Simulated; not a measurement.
# P: candidate structures, part 3 of 4

Aim: relax 3 candidate structures of P by the same steps and rank them by energy.

DFT PBEsol, scalar-relativistic, plane waves, PAW. The steps go on from the part before.

## 9. A loose first relaxation (candidate C)

The input, input.yaml:

```yaml
crystal:
  lattice:
    - [4.8279678941, -4.2924736644, 0.0]
    - [4.8279678941, 4.2924736644, 0.0]
    - [-0.0237225834, 0.0, 5.5806204931]
  atoms:
    - { symbol: P, position: [0.84324587, 0.84324587, 0.2510223] }
    - { symbol: P, position: [0.15675413, 0.15675413, 0.7489777] }
    - { symbol: P, position: [0.71497682, 0.71497682, 0.57198429] }
    - { symbol: P, position: [0.28502318, 0.28502318, 0.42801571] }
    - { symbol: P, position: [0.52033886, 0.77448729, 0.25348563] }
    - { symbol: P, position: [0.22551271, 0.47966114, 0.74651437] }
    - { symbol: P, position: [0.47966114, 0.22551271, 0.74651437] }
    - { symbol: P, position: [0.77448729, 0.52033886, 0.25348563] }
basis:
  ecutwfc: 420
kpoints:
  mp_grid: { grid: [4, 4, 4] }
hamiltonian:
  xc: pbesol
scf:
  occupations: { method: gaussian, width: 0.1 }
  lower_state_search: "off"
output:
  forces: true
  stress: true
  eigenvalues: true
relax:
  adjacent_minimum: "off"
  f_tol: 0.04
  max_steps: 70
  cell: { stress_tol: 0.4 }
```

Log:

```text
Warning: RAYON_NUM_THREADS=1 ignored (pool sized by the plan → 1); use --threads N
Engine: dft, x86_64-unknown-linux-gnu
Pseudopotentials: kind: paw
Pseudopotential: P, paw, valence charge 5, recommended cutoff 420 eV (normal), P.paw
Functional definition: PBEsol
  exchange = pbesol_x
  correlation = pbesol_c
Crystal: 8 atoms, lattice volume = 231.305 Å³
Basis set: ecut = 420 eV, 4533 PW (Γ), exchange–correlation on 90×90×80 points (8 copies of the dense FFT grid, shifted against one another)
Bands: 28, of which v1, the nominal top of the filled ones, is band 20 counted from 1 (19 counted from 0)
Symmetry: 4 space group operations
Space group: C2/m (ITA 12), of the structure as read, at distance tolerance 6.1e-5 Å
k-points: 24 of 64
Non-local potential: P, projectors of the file, l = 0: 2, l = 1: 2, l = 2: 2
PAW form: soft (Blöchl's): semilocal exchange-correlation on the pseudo side does not see the compensation charge
PAW frozen core: P, regenerated for the run's functional, and the local potential with it (the file was generated under x = pbe(κ = 0.804, μ = 0.2195149727645171), c = pbe(β = 0.06672455060314922))
PAW one-centre angular grid: P, 110 points (default); XC on 64 Gauss nodes
Initial density: superposition of atomic densities (neutral atoms: chi_scale 0, normalization atom), corrected by the library's trained network
Initial wavefunctions: pseudopotential atomic-orbital guess
Functional: x = pbesol(κ = 0.804, μ = 0.12345679012345678), c = pbesol(β = 0.046)
SCF iter   1: F=—  HF=-5918.660115 eV  |F-HF|=—  |Δ(HF+E_count)|=         —  Δρ=9.83e-3  dr2=5.67e-1  ethr=1.77e-3  ⟨swp⟩=8.5  Hψ=4250  notcnv=0
preconditioner: auto → Resta (q_TF=auto, 2.036 Å⁻¹)  ε∞=4.1  [insulator: Δε(μ)=3.247 eV  Ē_g=8.819 eV  σ=0.100 eV  W_gap=1.00  n_scr=30 (ndim 8)  ℏωp=15.4 eV  f_vac=0.000  D(μ)=0.00/eV (n_scr^D=0)  ε∞_Penn≈4.1]
SCF iter   2: F=—  HF=-5918.510214 eV  |F-HF|=—  |Δ(HF+E_count)|=   1.50e-1  Δρ=3.98e-3  dr2=8.34e-2  ethr=1.42e-3  ⟨swp⟩=3.5  Hψ=1292  notcnv=0  defer=70
SCF iter   3: F=—  HF=-5918.485538 eV  |F-HF|=—  |Δ(HF+E_count)|=   2.47e-2  Δρ=1.05e-3  dr2=4.76e-3  ethr=2.08e-4  ⟨swp⟩=2.5  Hψ=1172  notcnv=0  defer=70
SCF iter   4: F=—  HF=-5918.485541 eV  |F-HF|=—  |Δ(HF+E_count)|=   2.78e-6  Δρ=4.07e-4  dr2=8.90e-4  ethr=1.19e-5  ⟨swp⟩=2.6  Hψ=1226  notcnv=0  defer=70
SCF iter   5: F=—  HF=-5918.485756 eV  |F-HF|=—  |Δ(HF+E_count)|=   2.15e-4  Δρ=1.27e-4  dr2=5.50e-5  ethr=2.22e-6  ⟨swp⟩=2.0  Hψ=895  notcnv=0  defer=70
SCF iter   6: F=—  HF=-5918.485786 eV  |F-HF|=—  |Δ(HF+E_count)|=   2.95e-5  Δρ=2.53e-5  dr2=2.19e-6  ethr=1.37e-7  ⟨swp⟩=2.8  Hψ=1262  notcnv=0  defer=70
SCF iter   7: F=—  HF=-5918.485788 eV  |F-HF|=—  |Δ(HF+E_count)|=   2.20e-6  Δρ=1.16e-5  dr2=8.42e-7  ethr=5.47e-9  ⟨swp⟩=2.6  Hψ=1185  notcnv=0  defer=70
SCF iter   8: F=-5918.485788 eV  HF=-5918.485788 eV  |F-HF|=1.31e-8  |Δ(HF+E_count)|=   7.83e-8  Δρ=2.65e-6  dr2=2.74e-8  ethr=2.50e-10  ⟨swp⟩=12.0  Hψ=4766  notcnv=0
SCF 1 converged in 8 iterations: F = -5918.485788 eV  dr2 = 2.74e-8
relax step   1: F+E_penalty+E_count = -5918.48578801 eV  Δ(F+E_penalty+E_count) = +0.000e0 eV  max|allowed force component| = 5.741e-1 eV/Å  Δτ_max = 0.0000 Å  P = +0.726 GPa  Ω = 231.305 Å³  (8 SCF iters, dr2 threshold 1.00e-7 eV, accepted)
Crystal: 8 atoms, lattice volume = 215.211 Å³
Basis set: ecut = 420 eV, 4173 PW (Γ), exchange–correlation on 90×90×80 points (8 copies of the dense FFT grid, shifted against one another)
Initial density: handed on by an earlier stage of this run
Initial wavefunctions: those handed on with the density
iter 1 solved again at ethr=2.09e-4 eV; its pass at ethr=3.10e-3 eV (dr2=8.37e-2 eV) is discarded
SCF iter   1: F=—  HF=-5918.583896 eV  |F-HF|=—  |Δ(HF+E_count)|=         —  Δρ=6.67e-3  dr2=8.54e-2  ethr=2.09e-4  ⟨swp⟩=2.1  Hψ=5063  notcnv=0
preconditioner: auto → Resta (q_TF=auto, 2.061 Å⁻¹)  ε∞=4.4  [insulator: Δε(μ)=2.851 eV  Ē_g=8.689 eV  σ=0.100 eV  W_gap=1.00  n_scr=30 (ndim 8)  ℏωp=16.0 eV  f_vac=0.000  D(μ)=0.00/eV (n_scr^D=0)  ε∞_Penn≈4.4]
SCF iter   2: F=—  HF=-5918.567729 eV  |F-HF|=—  |Δ(HF+E_count)|=   1.62e-2  Δρ=3.16e-3  dr2=1.20e-2  ethr=2.09e-4  ⟨swp⟩=2.3  Hψ=1031  notcnv=0
SCF iter   3: F=—  HF=-5918.565608 eV  |F-HF|=—  |Δ(HF+E_count)|=   2.12e-3  Δρ=8.55e-4  dr2=1.01e-3  ethr=3.00e-5  ⟨swp⟩=2.2  Hψ=1067  notcnv=0
SCF iter   4: F=—  HF=-5918.565532 eV  |F-HF|=—  |Δ(HF+E_count)|=   7.66e-5  Δρ=9.65e-5  dr2=2.48e-5  ethr=2.53e-6  ⟨swp⟩=2.5  Hψ=1120  notcnv=0
SCF iter   5: F=—  HF=-5918.565495 eV  |F-HF|=—  |Δ(HF+E_count)|=   3.68e-5  Δρ=3.19e-5  dr2=4.85e-6  ethr=6.20e-8  ⟨swp⟩=3.0  Hψ=1336  notcnv=0
SCF iter   6: F=-5918.565497 eV  HF=-5918.565497 eV  |F-HF|=8.76e-8  |Δ(HF+E_count)|=   1.67e-6  Δρ=1.08e-5  dr2=5.31e-7  ethr=2.00e-9  ⟨swp⟩=7.2  Hψ=4029  notcnv=0
SCF 2 converged in 6 iterations: F = -5918.565497 eV  dr2 = 5.31e-7
relax step   2: F+E_penalty+E_count = -5918.56549672 eV  Δ(F+E_penalty+E_count) = -7.971e-2 eV  max|allowed force component| = 2.766e-1 eV/Å  Δτ_max = 0.1438 Å  P = +0.314 GPa  Ω = 215.211 Å³  energy of the carried Pulay correction = +2.223e-3 eV  (6 SCF iters, dr2 threshold 8.00e-7 eV, accepted)
Crystal: 8 atoms, lattice volume = 189.905 Å³
Basis set: ecut = 420 eV, 3707 PW (Γ), exchange–correlation on 90×90×80 points (8 copies of the dense FFT grid, shifted against one another)
iter 1 solved again at ethr=2.88e-4 eV; its pass at ethr=3.10e-3 eV (dr2=1.15e-1 eV) is discarded
SCF iter   1: F=—  HF=-5918.639223 eV  |F-HF|=—  |Δ(HF+E_count)|=         —  Δρ=8.24e-3  dr2=1.15e-1  ethr=2.88e-4  ⟨swp⟩=1.4  Hψ=5413  notcnv=0
preconditioner: auto → Resta (q_TF=auto, 2.104 Å⁻¹)  ε∞=4.9  [insulator: Δε(μ)=2.177 eV  Ē_g=8.668 eV  σ=0.100 eV  W_gap=1.00  n_scr=30 (ndim 8)  ℏωp=17.0 eV  f_vac=0.000  D(μ)=0.00/eV (n_scr^D=0)  ε∞_Penn≈4.9]
SCF iter   2: F=—  HF=-5918.616831 eV  |F-HF|=—  |Δ(HF+E_count)|=   2.24e-2  Δρ=4.03e-3  dr2=1.97e-2  ethr=2.87e-4  ⟨swp⟩=2.4  Hψ=1009  notcnv=0
SCF iter   3: F=—  HF=-5918.613206 eV  |F-HF|=—  |Δ(HF+E_count)|=   3.62e-3  Δρ=9.79e-4  dr2=1.39e-3  ethr=4.92e-5  ⟨swp⟩=2.1  Hψ=1104  notcnv=0
SCF iter   4: F=—  HF=-5918.613150 eV  |F-HF|=—  |Δ(HF+E_count)|=   5.65e-5  Δρ=1.60e-4  dr2=8.32e-5  ethr=3.47e-6  ⟨swp⟩=2.6  Hψ=1132  notcnv=0
SCF iter   5: F=—  HF=-5918.613139 eV  |F-HF|=—  |Δ(HF+E_count)|=   1.12e-5  Δρ=5.73e-5  dr2=9.69e-6  ethr=2.08e-7  ⟨swp⟩=2.5  Hψ=1093  notcnv=0
SCF iter   6: F=—  HF=-5918.613144 eV  |F-HF|=—  |Δ(HF+E_count)|=   5.07e-6  Δρ=1.94e-5  dr2=1.51e-6  ethr=2.42e-8  ⟨swp⟩=2.3  Hψ=1170  notcnv=0
SCF iter   7: F=-5918.613144 eV  HF=-5918.613144 eV  |F-HF|=4.21e-8  |Δ(HF+E_count)|=   1.41e-7  Δρ=4.69e-6  dr2=5.76e-8  ethr=2.00e-9  ⟨swp⟩=10.1  Hψ=3675  notcnv=0
SCF 3 converged in 7 iterations: F = -5918.613144 eV  dr2 = 5.76e-8
relax step   3: F+E_penalty+E_count = -5918.61314401 eV  Δ(F+E_penalty+E_count) = -4.765e-2 eV  max|allowed force component| = 9.208e-2 eV/Å  Δτ_max = 0.1732 Å  P = +0.235 GPa  Ω = 189.905 Å³  energy of the carried Pulay correction = +6.062e-3 eV  (7 SCF iters, dr2 threshold 8.00e-7 eV, accepted)
Crystal: 8 atoms, lattice volume = 191.319 Å³
Basis set: ecut = 420 eV, 3719 PW (Γ), exchange–correlation on 90×90×80 points (8 copies of the dense FFT grid, shifted against one another)
iter 1 solved again at ethr=1.07e-4 eV; its pass at ethr=3.10e-3 eV (dr2=4.28e-2 eV) is discarded
SCF iter   1: F=—  HF=-5918.632769 eV  |F-HF|=—  |Δ(HF+E_count)|=         —  Δρ=4.88e-3  dr2=4.31e-2  ethr=1.07e-4  ⟨swp⟩=2.8  Hψ=5290  notcnv=0
preconditioner: auto → Resta (q_TF=auto, 2.102 Å⁻¹)  ε∞=4.8  [insulator: Δε(μ)=2.084 eV  Ē_g=8.659 eV  σ=0.100 eV  W_gap=1.00  n_scr=26 (ndim 8)  ℏωp=17.0 eV  f_vac=0.000  D(μ)=0.00/eV (n_scr^D=0)  ε∞_Penn≈4.8]
SCF iter   2: F=—  HF=-5918.624895 eV  |F-HF|=—  |Δ(HF+E_count)|=   7.87e-3  Δρ=2.34e-3  dr2=6.42e-3  ethr=1.07e-4  ⟨swp⟩=2.1  Hψ=984  notcnv=0
SCF iter   3: F=—  HF=-5918.623720 eV  |F-HF|=—  |Δ(HF+E_count)|=   1.18e-3  Δρ=6.06e-4  dr2=4.67e-4  ethr=1.60e-5  ⟨swp⟩=2.5  Hψ=1160  notcnv=0
SCF iter   4: F=—  HF=-5918.623629 eV  |F-HF|=—  |Δ(HF+E_count)|=   9.14e-5  Δρ=7.61e-5  dr2=1.41e-5  ethr=1.17e-6  ⟨swp⟩=2.7  Hψ=1136  notcnv=0
SCF iter   5: F=—  HF=-5918.623632 eV  |F-HF|=—  |Δ(HF+E_count)|=   3.38e-6  Δρ=2.59e-5  dr2=1.48e-6  ethr=3.52e-8  ⟨swp⟩=2.3  Hψ=1119  notcnv=0
SCF iter   6: F=-5918.623633 eV  HF=-5918.623633 eV  |F-HF|=1.16e-7  |Δ(HF+E_count)|=   5.98e-7  Δρ=7.02e-6  dr2=2.31e-7  ethr=2.00e-9  ⟨swp⟩=9.8  Hψ=3616  notcnv=0
SCF 4 converged in 6 iterations: F = -5918.623633 eV  dr2 = 2.31e-7
relax step   4: F+E_penalty+E_count = -5918.62363279 eV  Δ(F+E_penalty+E_count) = -1.049e-2 eV  max|allowed force component| = 1.030e-1 eV/Å  Δτ_max = 0.0875 Å  P = +0.212 GPa  Ω = 191.319 Å³  energy of the carried Pulay correction = +5.836e-3 eV  (6 SCF iters, dr2 threshold 8.00e-7 eV, accepted)
Crystal: 8 atoms, lattice volume = 192.293 Å³
Basis set: ecut = 420 eV, 3767 PW (Γ), exchange–correlation on 90×90×80 points (8 copies of the dense FFT grid, shifted against one another)
iter 1 solved again at ethr=5.30e-5 eV; its pass at ethr=3.10e-3 eV (dr2=2.12e-2 eV) is discarded
SCF iter   1: F=—  HF=-5918.629312 eV  |F-HF|=—  |Δ(HF+E_count)|=         —  Δρ=3.65e-3  dr2=2.05e-2  ethr=5.30e-5  ⟨swp⟩=2.0  Hψ=4698  notcnv=0
preconditioner: auto → Resta (q_TF=auto, 2.100 Å⁻¹)  ε∞=4.8  [insulator: Δε(μ)=2.157 eV  Ē_g=8.643 eV  σ=0.100 eV  W_gap=1.00  n_scr=30 (ndim 8)  ℏωp=16.9 eV  f_vac=0.000  D(μ)=0.00/eV (n_scr^D=0)  ε∞_Penn≈4.8]
SCF iter   2: F=—  HF=-5918.625764 eV  |F-HF|=—  |Δ(HF+E_count)|=   3.55e-3  Δρ=1.80e-3  dr2=3.52e-3  ethr=5.11e-5  ⟨swp⟩=2.2  Hψ=982  notcnv=0
SCF iter   3: F=—  HF=-5918.625114 eV  |F-HF|=—  |Δ(HF+E_count)|=   6.50e-4  Δρ=3.90e-4  dr2=2.31e-4  ethr=8.80e-6  ⟨swp⟩=2.1  Hψ=1119  notcnv=0
SCF iter   4: F=—  HF=-5918.625057 eV  |F-HF|=—  |Δ(HF+E_count)|=   5.64e-5  Δρ=5.64e-5  dr2=6.04e-6  ethr=5.77e-7  ⟨swp⟩=2.8  Hψ=1113  notcnv=0
SCF iter   5: F=-5918.625060 eV  HF=-5918.625060 eV  |F-HF|=1.51e-7  |Δ(HF+E_count)|=   2.40e-6  Δρ=1.34e-5  dr2=4.10e-7  ethr=1.66e-9  ⟨swp⟩=10.2  Hψ=4122  notcnv=0
SCF 5 converged in 5 iterations: F = -5918.625060 eV  dr2 = 4.10e-7
relax step   5: F+E_penalty+E_count = -5918.62505984 eV  Δ(F+E_penalty+E_count) = -1.427e-3 eV  max|allowed force component| = 3.008e-2 eV/Å  Δτ_max = 0.0760 Å  P = -0.002 GPa  Ω = 192.293 Å³  energy of the carried Pulay correction = +5.680e-3 eV  (5 SCF iters, dr2 threshold 6.63e-7 eV, accepted)
Basis set: ecut = 420 eV, 3767 PW (Γ), exchange–correlation on 90×90×72 points (8 copies of the dense FFT grid, shifted against one another)
Initial wavefunctions: pseudopotential atomic-orbital guess (no wavefunctions were taken with the density)
iter 1 solved again at ethr=1.82e-6 eV; its pass at ethr=3.10e-3 eV (dr2=7.29e-4 eV) is discarded
SCF iter   1: F=—  HF=-5918.622879 eV  |F-HF|=—  |Δ(HF+E_count)|=         —  Δρ=8.24e-5  dr2=1.52e-6  ethr=1.82e-6  ⟨swp⟩=4.4  Hψ=6801  notcnv=0
eigensolver tolerance schedule: the retry pair's looser diagonalisation over-reported the residual by 477.75 of it (diagonalisation noise at 0.39 of the residual, at the tolerance the schedule requests for it); recorded, not acted on — ethr = c·dr2/N_el stays at c = 1.0e-1
preconditioner: auto → Resta (q_TF=auto, 2.100 Å⁻¹)  ε∞=4.8  [insulator: Δε(μ)=2.155 eV  Ē_g=8.645 eV  σ=0.100 eV  W_gap=1.00  n_scr=30 (ndim 8)  ℏωp=16.9 eV  f_vac=0.000  D(μ)=0.00/eV (n_scr^D=0)  ε∞_Penn≈4.8]
SCF iter   2: F=—  HF=-5918.622887 eV  |F-HF|=—  |Δ(HF+E_count)|=   7.91e-6  Δρ=4.32e-5  dr2=4.67e-7  ethr=3.80e-9  ⟨swp⟩=3.2  Hψ=1430  notcnv=0
SCF iter   3: F=—  HF=-5918.622890 eV  |F-HF|=—  |Δ(HF+E_count)|=   2.58e-6  Δρ=3.20e-6  dr2=3.42e-8  ethr=1.17e-9  ⟨swp⟩=2.1  Hψ=1103  notcnv=0
SCF iter   4: F=—  HF=-5918.622890 eV  |F-HF|=—  |Δ(HF+E_count)|=  9.00e-10  Δρ=1.57e-6  dr2=6.08e-9  ethr=8.56e-11  ⟨swp⟩=2.7  Hψ=1283  notcnv=0
SCF iter   5: F=-5918.622890 eV  HF=-5918.622890 eV  |F-HF|=3.27e-10  |Δ(HF+E_count)|=   3.46e-9  Δρ=5.08e-7  dr2=8.91e-10  ethr=1.28e-11  ⟨swp⟩=9.2  Hψ=3465  notcnv=0
SCF 6 converged in 5 iterations: F = -5918.622890 eV  dr2 = 8.91e-10
relax step   6: F+E_penalty+E_count = -5918.62288997 eV  Δ(F+E_penalty+E_count) = +2.170e-3 eV  max|allowed force component| = 2.940e-2 eV/Å  Δτ_max = 0.0000 Å  P = -0.019 GPa  Ω = 192.293 Å³  stress off target by 1.65e-1 GPa  SCF on the basis re-selected at this cell (its energy is not comparable with the rows above)  (5 SCF iters)
basis re-selected at this cell: Δ(F+E_penalty+E_count) = +2.170e-3 eV, ΔP = -0.017 GPa vs the last step (what re-selecting the basis moved, of the pressure what is left beyond the Pulay correction that the steps carried, after the strain that the cell walked since its last selection, with what the two solves' SCF thresholds leave and, on support functions, any second-order correction that the steps lacked; it is no measure of the basis error at this ecutwfc). The dense FFT grid was sized anew with the basis: this SCF ran on 45×45×36 points, the steps before it on 45×45×40, so part of this shift can come from that change (see relax.cell in the input reference). This SCF's stress stands 1.65e-1 GPa from its target on what of the cell is left free (relax.cell.stress_tol is 4.00e-1 GPa) and its largest allowed force component is 2.94e-2 eV/Å (relax.f_tol is 4.00e-2 eV/Å): within both
SCF converged after 5 iterations
Free energy (F): -5918.622890 eV
Harris-Foulkes:  -5918.622890 eV  (|F-HF|=3.27e-10)
Internal energy: -5918.622890 eV  (E = F + TS)
E sigma→0 (E₀):  -5918.622890 eV
Fermi energy:    4.378482 eV
--- Per-component energies (eV) ---
  E_band       = -59.032402
  E_kinetic    = 553.671757
  E_local      = -873.734127  (includes V_loc(G=0)·N_el)
  E_nonlocal   = 274.281097
  E_hartree    = 262.660904
  E_xc         = -481.793864
  E_vxc        = -477.176984  (∫ρ·V_xc dr)
  E_paw        = -4433.171645  (= ΣΔE_a)
  E_vpaw       = -61.395612  (= ΣTr[D̂ρ^β])
  E_aug_tail   = 0.000026  (compensation charges beyond the density's cutoff)
  E_ewald      = -1220.905807
  E_core_change = 0.368769  (= ΣΔE_core)
  E_smearing   = -0.000000  (= −TS)
  E_closure    = 0.000000  (closes the sum)
  Σ components = -5918.622890   (vs F -5918.622890, Δ=0.00e0)
--- Forces (eV/Å), atoms counted from 1 ---
  atom   1  P     -0.02940189     0.00000000     0.01682378
  atom   2  P      0.02940189    -0.00000000    -0.01682378
  atom   3  P     -0.01149647    -0.00000000     0.01625761
  atom   4  P      0.01149647     0.00000000    -0.01625761
  atom   5  P     -0.00140230     0.01414548    -0.01356477
  atom   6  P      0.00140230     0.01414548     0.01356477
  atom   7  P      0.00140230    -0.01414548     0.01356477
  atom   8  P     -0.00140230    -0.01414548    -0.01356477
  max |Σ_I F_I| component: 1.73e-17 eV/Å
--- Stress (GPa, compression-positive) ---
       -0.130835      -0.000000      -0.083440
       -0.000000       0.035509       0.000000
       -0.083440       0.000000       0.037798
  P = ⅓ Tr σ = -0.0192 GPa (-0.192 kbar)
--- Band table (eV; the first three rows and the last of 24) ---
  k-point 0: bands = ["-11.3525", "-10.9327", "-4.8296", "-4.6434", "-4.3770", "-4.1227", "-4.0741", "-3.9733", "-1.4345", "0.5023", "0.6597", "0.7963", "1.3208", "1.4648", "1.7579", "2.4616", "2.4797", "2.5140", "2.6396", "2.7424", "5.4542", "6.2609", "6.3976", "6.4129", "7.5456", "7.7136", "8.3132", "8.6488"]
  k-point 1: bands = ["-11.2954", "-10.9408", "-4.8654", "-4.7293", "-4.5853", "-4.2017", "-4.1325", "-4.0688", "-0.8827", "0.6897", "0.9331", "1.1274", "1.2737", "1.5370", "1.6932", "1.7598", "1.8931", "2.3955", "2.8028", "2.9490", "6.0665", "6.7047", "6.7720", "7.3905", "7.5374", "7.9745", "8.3565", "8.6932"]
  k-point 2: bands = ["-11.2271", "-10.9594", "-5.1781", "-4.6184", "-4.5862", "-4.2516", "-4.2349", "-4.1739", "-0.2192", "0.4981", "0.7858", "1.1051", "1.2232", "1.5091", "1.6326", "2.0567", "2.2310", "2.3853", "2.7322", "2.8423", "6.7428", "7.0196", "7.0219", "7.3588", "7.8530", "7.9644", "8.3020", "8.5690"]
  k-point 23: bands = ["-11.0944", "-11.0426", "-4.8843", "-4.8481", "-4.7592", "-4.7231", "-4.3772", "-4.2792", "0.3349", "0.8388", "1.2457", "1.2758", "1.7609", "2.0434", "2.1176", "2.1418", "2.4862", "2.6223", "2.6412", "2.6938", "6.2391", "6.3204", "6.4053", "6.7328", "6.9461", "7.2904", "7.3183", "7.3793"]
--- Relaxed structure (5 steps of the walk, 5 accepted, 1 SCFs on fresh bases) ---
  F+E_penalty+E_count = -5918.62288997 eV   max|allowed force component| = 2.940e-2 eV/Å   (the final SCF, on the basis selected at the relaxed cell)
  cell:  # Å, volume = 192.2932 Å³
    - [4.523661554678156, -3.998097935894054, 0.04172974336974611]
    - [4.523661554678156, 3.998097935894054, 0.04172974336974601]
    - [0.02600782053050283, -5.868948015490473e-17, 5.3163065721438025]
  atoms:
    - { symbol: P, position: [0.8540245423062413, 0.8540245423062413, 0.23393946853468306] }
    - { symbol: P, position: [0.14597545769375872, 0.14597545769375875, 0.7660605314653172] }
    - { symbol: P, position: [0.7206777501159237, 0.7206777501159237, 0.5839161188680041] }
    - { symbol: P, position: [0.2793222498840764, 0.2793222498840764, 0.4160838811319959] }
    - { symbol: P, position: [0.5049553176118616, 0.7808301824539873, 0.2516123166395239] }
    - { symbol: P, position: [0.21916981754601284, 0.49504468238813837, 0.7483876833604763] }
    - { symbol: P, position: [0.49504468238813837, 0.2191698175460129, 0.7483876833604763] }
    - { symbol: P, position: [0.7808301824539873, 0.5049553176118616, 0.2516123166395239] }
```

Run time: 80 s. Hardware: 1 thread of an x86-64 CPU, shared host; peak memory 0.53 GiB.

Step by step:

```
step  energy from step 1 (eV/cell)  largest force component (eV/Å)  pressure (GPa)  volume (Å³)
   1                        0.0000                          0.5741            0.73       231.30
   2                       -0.0797                          0.2766            0.31       215.21
   3                       -0.1274                          0.0921            0.24       189.91
   4                       -0.1378                          0.1030            0.21       191.32
   5                       -0.1393                          0.0301            0.00       192.29
   6                       -0.1371                          0.0294           -0.02       192.29
```

Step 1 is the start. Step 6 repeats the geometry before it on a plane-wave basis chosen anew for that cell, so its energy need not be comparable with the rows above.

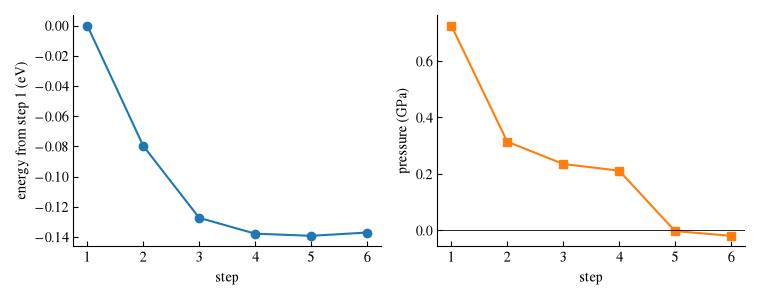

Energy and pressure along the relaxation.

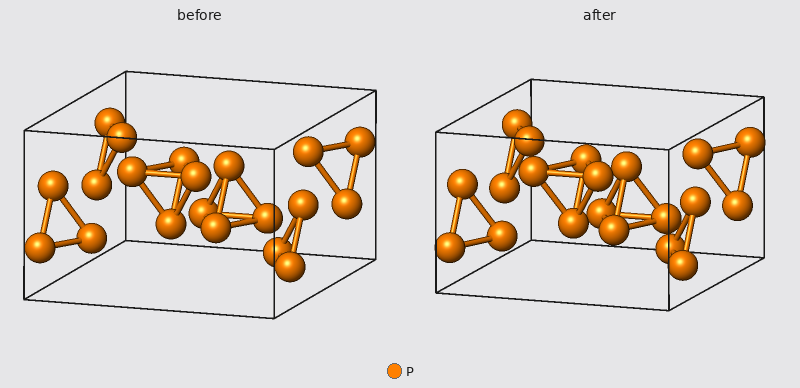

The structure before (left) and after (right) the relaxation, drawn at the same scale.

Lengths and angles in the start's conventional setting:

|  | before | after | change |
| --- | --- | --- | --- |
| a (Å) | 9.656 | 9.048 | -6.3 % |
| b (Å) | 8.585 | 7.996 | -6.9 % |
| c (Å) | 5.581 | 5.316 | -4.7 % |
| β (°) | 90.24 | 89.19 | -1.2 % |
| volume (Å³/atom) | 28.91 | 24.04 | -16.9 % |
| shortest distance (Å) | 2.182 | 2.203 | +1.0 % |
| space group (0.01 Å) | C2/m | C2/m | same |

The run keeps the 4 symmetry operations of the start, so it could not have lowered the symmetry.

[end of part 3 of 4]
